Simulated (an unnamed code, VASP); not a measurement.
# YSi2Ni2 in two plane-wave programs, part 2 of 3

Wanted: the spread between two codes on one cell, functional and k mesh.

VASP 6.6.1 and the unnamed code.

So far. Step 2 (VASP: single point, LDA): The run ends at a pressure of -7.13 GPa, with forces up to 0.11 eV/Å.

## 3. The unnamed code: single point, LDA

Level of this step: the unnamed code beside VASP: Kohn-Sham DFT, plane waves, LDA (unnamed code).

The unnamed code runs on its default PAW (the set named soft_2) files.

The same cell, functional (in two slightly different forms), mesh and smearing now go to the unnamed code, which takes its cutoff from its data sets.

Contents of input.yaml:

```yaml
crystal:
  lattice:
    - [-3.959, 3.959, 9.55]
    - [0.0, 0.0, 9.55]
    - [0.0, 3.959, 0.0]
  atoms:
    - { symbol: "Y", position: [0.0, 0.0, 0.0] }
    - { symbol: "Y", position: [0.5, 0.0, 0.0] }
    - { symbol: Si, position: [0.0, 0.37, 0.0] }
    - { symbol: Si, position: [0.5, 0.37, 0.0] }
    - { symbol: Si, position: [0.0, 0.63, 0.0] }
    - { symbol: Si, position: [0.5, 0.63, 0.0] }
    - { symbol: Ni, position: [0.0, 0.25, 0.5], spin: 1.0 }
    - { symbol: Ni, position: [0.5, 0.25, 0.5], spin: -1.0 }
    - { symbol: Ni, position: [0.5, 0.75, 0.5], spin: 1.0 }
    - { symbol: Ni, position: [0.0, 0.75, 0.5], spin: -1.0 }
hamiltonian:
  xc: lda
  pseudopotentials: { kind: paw }
magnetization:
  spin_polarized: true
kpoints:
  mp_grid: { grid: [8, 8, 8] }
scf:
  occupations: { method: fermi_dirac, width: 0.05 }
  n_extra_bands: 10
output:
  forces: true
  stress: true
  eigenvalues: true
  write_density: true
  write_potential: true
  elf: true
  volumetric_format: npy
```

The run is started by

```sh
$ dft run input.yaml --threads 4 --pin off --max-ram 9216MiB --backend cpu --events-out ev --progress --plain --runs-dir out
```

Numbers of over 12 decimals in the logs are rounded to 6 here.

What it wrote:

```text
scf.n_extra_bands = 10 over 55 filled bands (N_el = 110.0): the run solves 65 bands
Engine: dft, aarch64-unknown-linux-gnu
Pseudopotentials: kind: paw
Pseudopotential: Y, paw, valence charge 11, recommended cutoff 420 eV (normal), Y.paw
Pseudopotential: Si, paw, valence charge 4, recommended cutoff 420 eV (normal), Si.paw
Pseudopotential: Ni, paw, valence charge 18, recommended cutoff 420 eV (normal), Ni.paw
Functional definition: SPW92
  exchange = slater_x
  correlation = pw_c
Crystal: 10 atoms, lattice volume = 149.684 Å³
Basis set: ecut = 420 eV, 2975 PW (Γ)
Bands: 65, of which v1, the nominal top of the filled ones, is band 55 counted from 1 (54 counted from 0)
Symmetry: 16 space group operations
Space group: P4/nmm (ITA 129), of the structure as read, at distance tolerance 5.3e-5 Å
Magnetic group: BNS 129.422 (UNI 1082), of the structure as read, at distance tolerance 5.3e-5 Å
k-points: 75 of 512
Non-local potential: Y, projectors of the file, l = 0: 3, l = 1: 2, l = 2: 2, l = 3: 1
Non-local potential: Si, projectors of the file, l = 0: 2, l = 1: 2, l = 2: 2
Non-local potential: Ni, projectors of the file, l = 0: 3, l = 1: 2, l = 2: 3, l = 3: 1
PAW form: soft (Blöchl's): semilocal exchange-correlation on the pseudo side does not see the compensation charge
PAW frozen core: Y, regenerated for the run's functional, and the local potential with it (the file was generated under x = pbe(κ = 0.804, μ = 0.219515), c = pbe(β = 0.066725))
PAW frozen core: Si, regenerated for the run's functional, and the local potential with it (the file was generated under x = pbe(κ = 0.804, μ = 0.219515), c = pbe(β = 0.066725))
PAW frozen core: Ni, regenerated for the run's functional, and the local potential with it (the file was generated under x = pbe(κ = 0.804, μ = 0.219515), c = pbe(β = 0.066725))
PAW one-centre angular grid: Y, 590 points (default); XC on 64 Gauss nodes
PAW one-centre angular grid: Si, 110 points (default); XC on 64 Gauss nodes
PAW one-centre angular grid: Ni, 590 points (default); XC on 64 Gauss nodes
Initial density: superposition of atomic densities (chi_scale 0.1, normalization cell, long waves kept (reshape's long-wave potential 0.00 eV rms))
Starting moments: Σ|m| = 4 μB on 4 of 10 sites
Starting magnetic order: antiferromagnet; a translation exchanges its spin sublattices: spin-degenerate at every k-point
Initial wavefunctions: pseudopotential atomic-orbital guess
Functional: x = slater, c = lda
the translation (0.5, 0, 0) carries every atom to within crystal.symmetry.tolerance of an atom of its element with the starting moment reversed, but both spin channels are solved: the dense FFT box has an odd point count along it
SCF iter   1: F=—  HF=-33030.317008 eV  |F-HF|=—  |Δ(HF+E_count)|=         —  Δρ=7.86e-2 (↑7.86e-2 ↓7.86e-2)  dr2=2.37e1  dr2_m=8.69e-1  M=0.000 μB ∫|m|=2.707 μB  β_m=0.30  ethr=3.10e-3  ⟨swp⟩=6.0  Hψ=35903  notcnv=0  defer=16
Mixer restart at iter 1: flushing history
preconditioner: auto → Kerker (q_TF=auto, 2.592 Å⁻¹)  [metal: Δε(μ)=0.022 eV  Ē_g=8.786 eV  σ=0.050 eV  W_gap=0.11  n_scr=46 (ndim 8)  ℏωp=26.1 eV  f_vac=0.000  D(μ)=5.70/eV (n_scr^D=54)]
spin=Collinear: Kerker preconditioning applied to the charge; magnetization (m = ρ↑ − ρ↓) channel mixes plain (no charge-response kernel on spin).
SCF iter   2: F=—  HF=-33021.198008 eV  |F-HF|=—  |Δ(HF+E_count)|=    9.12e0  Δρ=5.37e-2 (↑5.37e-2 ↓5.37e-2)  dr2=1.96e0  dr2_m=3.17e0  M=-0.001 μB ∫|m|=1.084 μB  β_m=0.28  ethr=3.10e-3  ⟨swp⟩=3.3  Hψ=21686  notcnv=0  defer=302
SCF iter   3: F=—  HF=-33023.536106 eV  |F-HF|=—  |Δ(HF+E_count)|=    2.34e0  Δρ=4.30e-2 (↑4.30e-2 ↓4.30e-2)  dr2=5.70e-1  dr2_m=2.37e0  M=-0.000 μB ∫|m|=0.908 μB  β_m=0.18  ethr=1.78e-3  ⟨swp⟩=2.0  Hψ=16050  notcnv=0  defer=370
SCF iter   4: F=—  HF=-33025.725523 eV  |F-HF|=—  |Δ(HF+E_count)|=    2.19e0  Δρ=3.48e-2 (↑3.48e-2 ↓3.48e-2)  dr2=5.38e-1  dr2_m=1.54e0  M=0.000 μB ∫|m|=0.541 μB  β_m=0.29  ethr=5.18e-4  ⟨swp⟩=3.0  Hψ=15172  notcnv=0  defer=372
SCF iter   5: F=—  HF=-33027.929737 eV  |F-HF|=—  |Δ(HF+E_count)|=    2.20e0  Δρ=1.73e-2 (↑1.73e-2 ↓1.72e-2)  dr2=1.43e-1  dr2_m=3.59e-1  M=0.000 μB ∫|m|=0.221 μB  β_m=0.81  ethr=4.89e-4  ⟨swp⟩=3.0  Hψ=17968  notcnv=0  defer=378
SCF iter   6: F=—  HF=-33028.489375 eV  |F-HF|=—  |Δ(HF+E_count)|=   5.60e-1  Δρ=1.34e-2 (↑1.34e-2 ↓1.31e-2)  dr2=2.07e-1  dr2_m=1.67e-1  M=0.000 μB ∫|m|=0.151 μB  β_m=0.90  ethr=1.30e-4  ⟨swp⟩=3.8  Hψ=19037  notcnv=0  defer=382
SCF iter   7: F=—  HF=-33028.534201 eV  |F-HF|=—  |Δ(HF+E_count)|=   4.48e-2  Δρ=4.37e-3 (↑4.09e-3 ↓4.37e-3)  dr2=9.53e-2  dr2_m=1.07e-3  M=0.000 μB ∫|m|=0.016 μB  β_m=0.95  ethr=1.30e-4  ⟨swp⟩=3.0  Hψ=17616  notcnv=0  defer=374
SCF iter   8: F=—  HF=-33028.537479 eV  |F-HF|=—  |Δ(HF+E_count)|=   3.28e-3  Δρ=6.78e-3 (↑3.72e-3 ↓6.78e-3)  dr2=1.24e-1  dr2_m=7.31e-3  M=-0.001 μB ∫|m|=0.035 μB  β_m=0.61  ethr=8.66e-5  ⟨swp⟩=2.0  Hψ=13978  notcnv=0  defer=374
SCF iter   9: F=—  HF=-33028.523979 eV  |F-HF|=—  |Δ(HF+E_count)|=   1.35e-2  Δρ=4.11e-3 (↑3.29e-3 ↓4.11e-3)  dr2=6.90e-3  dr2_m=1.75e-2  M=-0.000 μB ∫|m|=0.049 μB  β_m=0.52  ethr=8.66e-5  ⟨swp⟩=2.0  Hψ=13873  notcnv=0  defer=374
SCF iter  10: F=—  HF=-33028.523778 eV  |F-HF|=—  |Δ(HF+E_count)|=   2.02e-4  Δρ=1.10e-3 (↑9.84e-4 ↓1.10e-3)  dr2=5.15e-4  dr2_m=1.35e-3  M=-0.000 μB ∫|m|=0.013 μB  β_m=0.76  ethr=6.28e-6  ⟨swp⟩=2.0  Hψ=13646  notcnv=0  defer=374
SCF iter  11: F=—  HF=-33028.523593 eV  |F-HF|=—  |Δ(HF+E_count)|=   1.84e-4  Δρ=7.07e-5 (↑7.07e-5 ↓6.15e-5)  dr2=2.28e-5  dr2_m=7.44e-7  M=0.000 μB ∫|m|=0.000 μB  β_m=0.88  ethr=4.68e-7  ⟨swp⟩=2.0  Hψ=13924  notcnv=0  defer=374
SCF iter  12: F=—  HF=-33028.523605 eV  |F-HF|=—  |Δ(HF+E_count)|=   1.14e-5  Δρ=4.58e-5 (↑2.02e-5 ↓4.58e-5)  dr2=4.00e-6  dr2_m=9.16e-7  M=-0.000 μB ∫|m|=0.000 μB  β_m=0.85  ethr=2.07e-8  ⟨swp⟩=2.0  Hψ=13570  notcnv=0  defer=374
SCF iter  13: F=—  HF=-33028.523606 eV  |F-HF|=—  |Δ(HF+E_count)|=   1.71e-6  Δρ=2.62e-5 (↑2.62e-5 ↓2.62e-5)  dr2=3.47e-6  dr2_m=2.48e-9  M=-0.000 μB ∫|m|=0.000 μB  β_m=0.84  ethr=3.64e-9  ⟨swp⟩=2.0  Hψ=15247  notcnv=0  defer=374
SCF iter  14: F=—  HF=-33028.523606 eV  |F-HF|=—  |Δ(HF+E_count)|=   4.58e-8  Δρ=5.38e-6 (↑5.30e-6 ↓5.38e-6)  dr2=2.05e-7  dr2_m=2.92e-11  M=-0.000 μB ∫|m|=0.000 μB  β_m=0.92  ethr=3.15e-9  ⟨swp⟩=2.0  Hψ=13206  notcnv=0  defer=374
SCF iter  15: F=—  HF=-33028.523606 eV  |F-HF|=—  |Δ(HF+E_count)|=   3.38e-9  Δρ=1.57e-6 (↑1.57e-6 ↓1.53e-6)  dr2=2.09e-8  dr2_m=4.38e-12  M=0.000 μB ∫|m|=0.000 μB  β_m=0.76  ethr=1.87e-10  ⟨swp⟩=1.5  Hψ=10121  notcnv=0  defer=374
SCF iter  16: F=—  HF=-33028.523606 eV  |F-HF|=—  |Δ(HF+E_count)|=   3.13e-9  Δρ=3.81e-6 (↑3.78e-6 ↓3.81e-6)  dr2=1.20e-7  dr2_m=1.26e-12  M=0.000 μB ∫|m|=0.000 μB  β_m=0.88  ethr=1.90e-11  ⟨swp⟩=2.0  Hψ=13296  notcnv=0  defer=374
SCF iter  17: F=-33028.523606 eV  HF=-33028.523606 eV  |F-HF|=1.44e-8  |Δ(HF+E_count)|=   3.67e-9  Δρ=1.27e-6 (↑1.27e-6 ↓1.27e-6)  dr2=1.50e-8  dr2_m=5.42e-13  M=0.000 μB ∫|m|=0.000 μB  ethr=1.90e-11  ⟨swp⟩=11.8  Hψ=58453  notcnv=0
SCF 1 converged in 17 iterations: F = -33028.523606 eV  dr2 = 1.50e-8
  greatest PAW one-centre occupation: 1.002 electrons in one spin orbital (limit 2), on the Ni atom at site 8 (counted from 0), in its partial waves of l = 1
WARN: the starting moments were not kept: the SCF closed with an absolute magnetisation of 6.1e-7 μB, where they sum to 4 μB in size (4 sites). That is at most 0.1 of that sum. Measured as dr2_m measures the in/out step, that magnetisation stands 7.9e-14 eV from none, at or under the dr2_threshold of 1.0e-7 eV: it is no larger than a step whose dr2_m would equal this threshold. The system may hold no moment; this SCF [...]
SCF converged after 17 iterations
Magnetization: 0.0000 μB (55.0000 up, 55.0000 down)
Absolute magnetization: 0.0000 μB (∫|ρ↑−ρ↓|, with the PAW one-centre terms)
Spin contamination: 0.0000 ħ² per cell (⟨S²⟩ above its minimum at these occupations)
Per-site moments (μB) at R_I (Å): [(8.118174587268216e-9, 1.263231), (8.118174739320424e-9, 1.263231), (-5.5107921162171195e-9, 0.943511), (-1.1073074108970813e-8, 0.943511), (-1.1073074102840642e-8, 0.943511), (-5.510792122680898e-9, 0.943511), (1.5597322247470956e-8, 0.943511), (6.820367843772714e-8, 0.943511), (1.5597322378102684e-8, 0.943511), (6.82036781479583e-8, 0.943511)]
Free energy (F): -33028.523606 eV
Harris-Foulkes:  -33028.523606 eV  (|F-HF|=1.44e-8)
Internal energy: -33028.467141 eV  (E = F + TS)
E sigma→0 (E₀):  -33028.495373 eV
Entropy (-TS):   -0.056466 eV (-5.647 meV/atom)
Fermi energy:    13.034437 eV
--- Per-component energies (eV) ---
  E_band       = -1540.228675
  E_kinetic    = 1926.008870
  E_local      = -20504.984315  (includes V_loc(G=0)·N_el)
  E_nonlocal   = 2766.998111
  E_hartree    = 8771.513527
  E_xc         = -911.297567
  E_vxc        = -1037.122304  (∫ρ·V_xc dr)
  E_paw        = -13649.161101  (= ΣΔE_a)
  E_vpaw       = -2234.153909  (= ΣTr[D̂ρ^β])
  E_aug_tail   = 0.001620  (compensation charges beyond the density's cutoff)
  E_ewald      = -11430.279262
  E_core_change = 2.732976  (= ΣΔE_core)
  E_smearing   = -0.056466  (= −TS)
  E_closure    = -0.000000  (closes the sum)
  Σ components = -33028.523606   (vs F -33028.523606, Δ=0.00e0)
--- Forces (eV/Å), atoms counted from 1 ---
  atom   1  Y     -0.00000000    -0.00000000    -0.00007116
  atom   2  Y      0.00000000    -0.00000000     0.00007116
  atom   3  Si     0.00000000    -0.00000000     0.06286884
  atom   4  Si     0.00000000    -0.00000000     0.06284145
  atom   5  Si     0.00000000    -0.00000000    -0.06284145
  atom   6  Si     0.00000000    -0.00000000    -0.06286884
  atom   7  Ni    -0.00000000     0.00000000     0.00000000
  atom   8  Ni    -0.00000000    -0.00000000     0.00000000
  atom   9  Ni     0.00000000     0.00000000     0.00000000
  atom  10  Ni    -0.00000000     0.00000000     0.00000000
  max |Σ_I F_I| component: 2.34e-17 eV/Å
--- Stress (GPa, compression-positive) ---
       -7.324065       0.000000      -0.000000
        0.000000      -7.324065      -0.000000
       -0.000000       0.000000      -7.895979
  P = ⅓ Tr σ = -7.5147 GPa (-75.147 kbar)
--- Band table (eV; the first three rows and the last of 150) ---
  k-point 0 ↑: bands = [... 51 lower, 12.1684, 12.1684, 12.5915, 13.4817, 13.5006, 15.0169, 15.0169, 15.9117, ... 6 higher]
  k-point 1 ↑: bands = [... 51 lower, 12.4189, 12.4578, 12.4689, 13.6996, 13.9756, 14.3411, 14.9775, 15.0011, ... 6 higher]
  k-point 2 ↑: bands = [... 51 lower, 12.1564, 12.5008, 12.5540, 13.0231, 13.0279, 13.5759, 14.4746, 15.4416, ... 6 higher]
  k-point 74 ↓: bands = [... 51 lower, 11.5960, 11.5960, 11.5960, 12.5327, 12.5327, 12.5327, 12.5327, 15.4351, ... 6 higher]
```

The job ended after 4.4 min (4 threads of Arm Neoverse N1, shared host; peak memory 1.8 GiB; 17 min of CPU time).

The column dr2 measures how far the density is from self-consistency, as an energy; F and HF (Harris–Foulkes) agree once it is small.

The run ends at a pressure of -7.51 GPa, with forces up to 0.063 eV/Å.

## 4. Side by side

Known differences besides the PAW data sets themselves: the two LDA forms differ slightly; the data sets hold 110 valence electrons in the unnamed code (default PAW (the set named soft_2) files) and 78 in VASP; the cutoff is 420 eV in the unnamed code and 400 eV in VASP; the unnamed code makes its cores anew for this functional, VASP keeps those of its PBE data sets. Total energies have different zeros and are not compared.

The two programs side by side:

| quantity | unnamed code | VASP | difference |
| --- | --- | --- | --- |
| pressure (GPa) | -7.51 | -7.13 | -0.38 |

Forces (eV/Å; atoms numbered as in POSCAR):

| atom | unnamed code x, y, z | VASP x, y, z |
| --- | --- | --- |
| Y1 | 0.000, 0.000, 0.000 | 0.000, 0.000, 0.000 |
| Y2 | 0.000, 0.000, 0.000 | 0.000, 0.000, 0.000 |
| Si3 | 0.000, 0.000, 0.063 | 0.000, 0.000, 0.110 |
| Si4 | 0.000, 0.000, 0.063 | 0.000, 0.000, 0.110 |
| Si5 | 0.000, 0.000, -0.063 | 0.000, 0.000, -0.110 |
| Si6 | 0.000, 0.000, -0.063 | 0.000, 0.000, -0.110 |
| Ni7 | 0.000, 0.000, 0.000 | 0.000, 0.000, 0.000 |
| Ni8 | 0.000, 0.000, 0.000 | 0.000, 0.000, 0.000 |
| Ni9 | 0.000, 0.000, 0.000 | 0.000, 0.000, 0.000 |
| Ni10 | 0.000, 0.000, 0.000 | 0.000, 0.000, 0.000 |

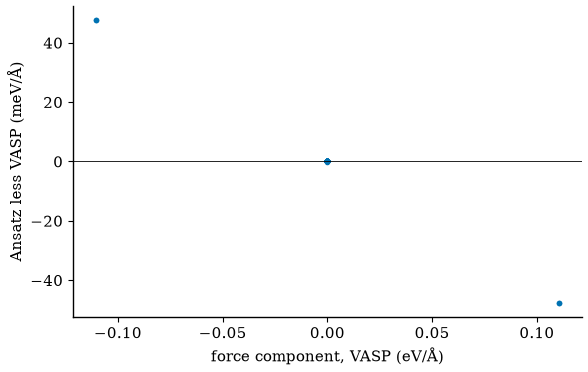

Difference of the force components against their size.

The forces differ by 17 meV/Å r.m.s., which is 43.1 % of the r.m.s. force of 0.04 eV/Å (both taken over all components). The unnamed code's pressure holds a Pulay correction of 0.06 GPa; VASP's holds none.

## 5. Further runs

The difference is large enough to ask for its cause, so further runs change the set-up of one program at a time, as the table lists.

| run | r.m.s. force difference (meV/Å) |
| --- | --- |
| as above | 17 |
| cores kept as stored, as VASP does, whose cores stay as stored | 16 |
| unnamed code's all-electron LAPW method | 18 |
| unnamed code's larger PAW set (cutoff 1080 eV) | 18 |
| norm-conserving potentials (cutoff 1333 eV) | 18 |

Wall times of the further runs, in the table's order: the unnamed code 4.4 min, the unnamed code 16 min, the unnamed code 10 min and the unnamed code 3.1 min, on 4 threads of Arm Neoverse N1, shared host.

## 6. The unnamed code: relaxation of cell and atoms, r2SCAN with rVV10

The relaxed volume is the usual yardstick between codes: its relative difference is about their pressure difference at one cell divided by the bulk modulus.

Contents of input.yaml:

```yaml
crystal:
  lattice:
    - [-1.9795, 1.9795, 4.775]
    - [1.9795, -1.9795, 4.775]
    - [1.9795, 1.9795, -4.775]
  atoms:
    - { symbol: "Y", position: [0.0, 0.0, 0.0] }
    - { symbol: Si, position: [0.37, 0.37, 0.0] }
    - { symbol: Si, position: [0.63, 0.63, 0.0] }
    - { symbol: Ni, position: [0.75, 0.25, 0.5] }
    - { symbol: Ni, position: [0.25, 0.75, 0.5] }
hamiltonian:
  xc: r2scan
  pseudopotentials: { kind: paw }
  dispersion: rvv10
magnetization:
  spin_polarized: true
kpoints:
  mp_grid: { grid: [9, 9, 9] }
scf:
  occupations: { method: fermi_dirac, width: 0.05 }
relax:
  f_tol: 0.01
  max_steps: 60
  cell: { stress_tol: 0.05 }
output:
  forces: true
  stress: true
```

What it wrote:

```text
band count auto-derived: 35 (N_el = 55.0; filled up to band 28; 33 by the electrons, moments and atoms)
[...]
Crystal: 5 atoms, lattice volume = 74.842 Å³
Basis set: ecut = 500 eV, 1905 PW (Γ), exchange–correlation on 192×192×192 points (64 copies of the dense FFT grid, shifted against one another)
[...]
cell:  # Å, volume = 73.4266 Å³
    - [-1.970520, 1.970520, 4.727499]
    - [1.970520, -1.970520, 4.727499]
    - [1.970520, 1.970520, -4.727499]
  atoms:
    - { symbol: Y, position: [0, 0, 0] }
    - { symbol: Si, position: [0.371868, 0.371868, 0] }
    - { symbol: Si, position: [0.628132, 0.628132, 0] }
    - { symbol: Ni, position: [0.750000, 0.25, 0.500000] }
    - { symbol: Ni, position: [0.25, 0.750000, 0.500000] }
[key lines of the parts left out:]
SCF converged after 8 iterations
Magnetization: 0.0000 μB (27.5000 up, 27.5000 down)
Free energy (F): -16828.564823 eV
Fermi energy:    13.616634 eV
P = ⅓ Tr σ = -0.0058 GPa (-0.058 kbar)
```

Wall time 94 s (4 threads); peak memory 1.3 GiB.

(Continued in part 3 of 3.)

[Lines on the potential files, build, host, timing and source positions are cut from VASP's logs without a mark.]

[Logs are printed without paths, hosts, clocks, repeated set-up lines and the standing remarks that a program may print on its own settings, such as how far it seeks lower states.]

[Hosts, paths, dates, database ids (printed as entryN), source tags and the programs' standing remarks are cut or masked in the printed files.]
